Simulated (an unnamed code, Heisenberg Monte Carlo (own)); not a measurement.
**From J_ij to an ordering temperature, by hand: CrTe4Au**

The couplings of CrTe4Au come from one DFT run. What ordering temperature do they give in mean field, and can the program's values be reproduced by hand?

Main program and level: unnamed code; PBE with U = 3.5 eV on Cr d; plane-wave spin-polarised DFT, collinear, default PAW files, exchange couplings from one run's states.

In doubt: couplings from runs with rigid moments are approximate, which bears on exchange couplings and what follows from them.

## Step 1: Set-up

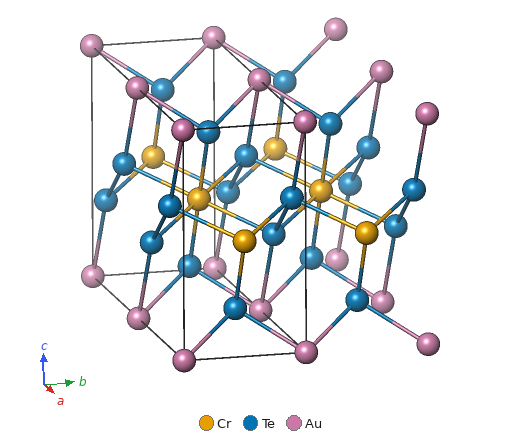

The starting structure, seen slightly off an axis (chromium orange, tellurium blue, gold pink). 1×2×1 cells are drawn. Some periodic images of atoms are drawn too.

Coordinates:

```cif
data_structure
_symmetry_space_group_name_H-M 'P 1'
_symmetry_Int_Tables_number 1
_cell_length_a 11.2158
_cell_length_b 4.0416
_cell_length_c 7.5731
_cell_angle_alpha 90.000
_cell_angle_beta 91.096
_cell_angle_gamma 90.000
_cell_volume 343.23
loop_
_atom_site_label
_atom_site_type_symbol
_atom_site_fract_x
_atom_site_fract_y
_atom_site_fract_z
_atom_site_occupancy
Cr1 Cr 0.00000 0.50000 0.50000 1
Cr2 Cr 0.50000 0.50000 0.50000 1
Te3 Te 0.39257 0.50000 0.17000 1
Te4 Te 0.89257 0.50000 0.17000 1
Te5 Te 0.35134 0.00000 0.61606 1
Te6 Te 0.85134 0.00000 0.61606 1
Te7 Te 0.10743 0.50000 0.83000 1
Te8 Te 0.60743 0.50000 0.83000 1
Te9 Te 0.14866 0.00000 0.38394 1
Te10 Te 0.64866 0.00000 0.38394 1
Au11 Au 0.00000 0.00000 0.00000 1
Au12 Au 0.50000 0.00000 0.00000 1
```

## Step 2: Given

Contents of input.yaml:

```yaml
crystal:
  lattice:
    - [11.2157983468, 0.0, 0.0]
    - [0.0, 4.04164281, 0.0]
    - [-0.1448778543, 0.0, 7.5716833563]
  atoms:
    - { symbol: Cr, position: [0.0, 0.5, 0.5], spin: 3.6 }
    - { symbol: Cr, position: [0.5, 0.5, 0.5], spin: -3.6 }
    - { symbol: Te, position: [0.392572345, 0.5, 0.16999537] }
    - { symbol: Te, position: [0.892572345, 0.5, 0.16999537] }
    - { symbol: Te, position: [0.351342635, 0.0, 0.61605974] }
    - { symbol: Te, position: [0.851342635, 0.0, 0.61605974] }
    - { symbol: Te, position: [0.107427655, 0.5, 0.83000463] }
    - { symbol: Te, position: [0.607427655, 0.5, 0.83000463] }
    - { symbol: Te, position: [0.148657365, 0.0, 0.38394026] }
    - { symbol: Te, position: [0.648657365, 0.0, 0.38394026] }
    - { symbol: Au, position: [0.0, 0.0, 0.0] }
    - { symbol: Au, position: [0.5, 0.0, 0.0] }
magnetization:
  spin_polarized: true
kpoints:
  mp_grid: { grid: [3, 8, 4] }
  band_path:
    path:
      - [0.0, 0.0, 0.0]
      - [0.0, -0.5, 0.0]
      - [0.5, -0.5, 0.0]
      - [0.5, 0.0, 0.0]
      - [0.0, 0.0, 0.0]
      - [0.5, 0.0, -0.5]
      - [0.5, -0.5, -0.5]
    npoints: 11
hamiltonian:
  xc: pbe
  hubbard:
    sites: [{ species: Cr, l: d, u_eff: 3.5, starting_ns: occupation_matrices }]
scf:
  occupations: { method: fermi_dirac, width: 0.05 }
  lower_state_search: "off"
output:
  write_bands: true
  eigenstates:
    nscf_kmesh: { grid: [3, 8, 4] }
    top_band: c194
    exchange_couplings: { magnetic: [{ species: Cr }] }
checkpoint:
  read: ground.run
```

Command:

```
$ dft run input.yaml --threads 4 --pin off --max-ram 8192MiB --backend cpu --events-out ev --progress --plain --runs-dir out
```

Numbers of over 12 decimals in the logs are rounded to 6 here.

What it wrote:

```text
[...]
k-point 1 ↑: bands = [... 93 lower, 9.3102, 9.5795, 9.7087, 10.0789, 10.7074, 11.0101, 11.4598, 11.4670, ... 21 higher]
  k-point 2 ↑: bands = [... 93 lower, 8.9583, 9.4669, 9.5555, 10.2574, 10.5107, 11.1487, 11.2376, 11.4145, ... 21 higher]
  k-point 34 ↓: bands = [... 93 lower, 8.2812, 8.6482, 9.0637, 9.0839, 10.4285, 10.4361, 10.8782, 10.8786, ... 21 higher]
Occupation matrices written to <dir>
[key lines of the parts left out:]
SCF converged after 13 iterations
Magnetization: -0.0000 μB (97.0000 up, 97.0000 down)
Free energy (F): -88891.920868 eV
Fermi energy:    10.063274 eV
```

It took 5.7 min on 4 threads of Arm Neoverse V1, shared host; peak memory 4.8 GiB; 23 min of CPU time.

No rotation is typed; constrained moments failed or did not fit here, and the run fell back to rigid ones.

This run about the antiferromagnetic state, at rigid moments, gave the couplings below. The convention is E = −Σ J_ij e_i·e_j over ordered pairs of unit vectors, so every pair counts twice and J > 0 favours parallel moments. The Cr atoms that carry the moments see the same couplings, so one of them stands for all; s is +1 for neighbours whose moment is parallel in this state and −1 for opposed ones.

```csv
distance (Å),neighbours z,s,J (meV)
4.04,2,+1,5.9
5.61,2,-1,-1.77
6.91,4,-1,-4.88
7.57,2,+1,-0.161
8.08,2,+1,0.491
8.58,4,+1,-0.392
9.34,2,-1,-1.29
9.51,2,-1,-0.173
9.84,4,-1,0.197
10.17,4,-1,0.0232
10.33,4,-1,0.0906
```

Shells beyond 10.33 Å are left out: from this cut on the running sum stays, over the next shells, within 2.5 % of the sum out to 11.2 Å, so closeness to the program's value is partly built in; the exercise shows the formula.

## Step 3: The molecular field

Replace the neighbours of one spin by their thermal mean, ⟨e_j⟩ = s_j m ẑ. Since each pair enters the energy twice, the spin feels E = −h e_z with h = 2 J₀ m and J₀ = Σ z s J. A classical unit vector in this field has m = L(h/k_BT), and the Langevin function starts as L(x) ≈ x/3. A solution with m ≠ 0 first appears where 2 J₀/(3 k_BT) = 1.

| distance (Å) | z × s × J | term (meV) | running J₀ (meV) | 2 J₀/3k_B (K) |
| --- | --- | --- | --- | --- |
| 4.04 | 2 × (+1) × (5.9) | 11.8 | 11.8 | 91.3 |
| 5.61 | 2 × (-1) × (-1.77) | 3.54 | 15.3 | 119 |
| 6.91 | 4 × (-1) × (-4.88) | 19.5 | 34.9 | 270 |
| 7.57 | 2 × (+1) × (-0.161) | -0.322 | 34.5 | 267 |
| 8.08 | 2 × (+1) × (0.491) | 0.982 | 35.5 | 275 |
| 8.58 | 4 × (+1) × (-0.392) | -1.57 | 34.0 | 263 |
| 9.34 | 2 × (-1) × (-1.29) | 2.58 | 36.5 | 283 |
| 9.51 | 2 × (-1) × (-0.173) | 0.346 | 36.9 | 285 |
| 9.84 | 4 × (-1) × (0.197) | -0.788 | 36.1 | 279 |
| 10.17 | 4 × (-1) × (0.0232) | -0.0928 | 36.0 | 278 |
| 10.33 | 4 × (-1) × (0.0906) | -0.362 | 35.6 | 276 |

With k_B = 0.08617 meV/K: T = 2 × 35.63 / (3 × 0.08617) = 276 K. The program, summing all shells, gives 273 K.

## Step 4: A check against total energies

The energy of a collinear order is −Σ z s J a spin, with the signs s of that order. Summed by program over every pair out to 11.2 Å, against the free energies of self-consistent runs at a smearing of 0.05 eV (meV a magnetic atom, above «antiferro q=(1/2,0,0) +−»; q in fractions of the reciprocal vectors of the smallest cell):

| typed order | from the couplings | self-consistent | largest moment (μB) |
| --- | --- | --- | --- |
| antiferro q=(0,1/2,0) +− | 31.8 | 51.2 | 3.51 |
| ferro + | 49.5 | 56.8 | 3.51 |
| antiferro q=(1/2,1/2,0) +− | 58.6 | 82.4 | 3.49 |

## Step 5: Outcome

```yaml
j0_from_the_table: 35.6 meV
mean_field_temperature_by_hand: 276 K
mean_field_temperature_of_the_program: 273 K
```

In words: The table gives J₀ = 35.6 meV and a mean-field temperature of 276 K, 0.85 % from the program's value. Summed by distance, the neighbours at 6.91 Å support the order most, with 19.5 meV. The negative terms, 5 of 11, work against the order and lower J₀ by 3.13 meV together. The couplings miss the energies of the other orders by up to 38 %; leaving out the last 1 Å of pairs moves the sums by up to 0.725 meV. Monte Carlo (own code) at these settings puts a heat-capacity peak at 182 K, with an order of 0.29 along this pattern at the lowest temperature, so the peak need not be this order's. Mean field leaves out fluctuations and overshoots; the program gave no Tyablikov temperature for this state. The measured 255 K (Neel temperature; “Anisotropic physical properties and pressure dependent magnetic ordering of CrAuTe4” (2016, arxiv:1608.02213)) is not set against the computed temperatures: the state computed is of another kind than the measured one, or its couplings lead away from it.

What this leaves open: This exercise is set only for crystals whose listed pairs give the program's mean-field value within 4 %, so that agreement is no test of the method. Temperatures are for classical spins of fixed length. Couplings at rigid moments can miss size and sign. The cell is a computed entry of a database, at its computed volume; whether it is the phase that this substance takes at low temperature was not checked, so the results belong to this structure alone. The program's own search for lower states was off in the run that this rests on. This state has no gap, for one spin at least. Whether the real crystal is a metal was not checked: correlation or a distortion that this level or cell lacks can open a gap in such compounds, and a U can create order in a metal.

[Logs and program files are shortened in this print: banners, set-up blocks, solver, clock and traceback lines can be left out without a mark of their own.]

[Logs are printed without paths, hosts, clocks, repeated set-up lines and the standing remarks that a program may print on its own settings, such as how far it seeks lower states.]

[Hosts, paths, dates, database ids (printed as entryN), source tags and the programs' standing remarks are cut or masked in the printed files.]

[Where a cell is said to come from a database of computed structures, the database is the Materials Project.]
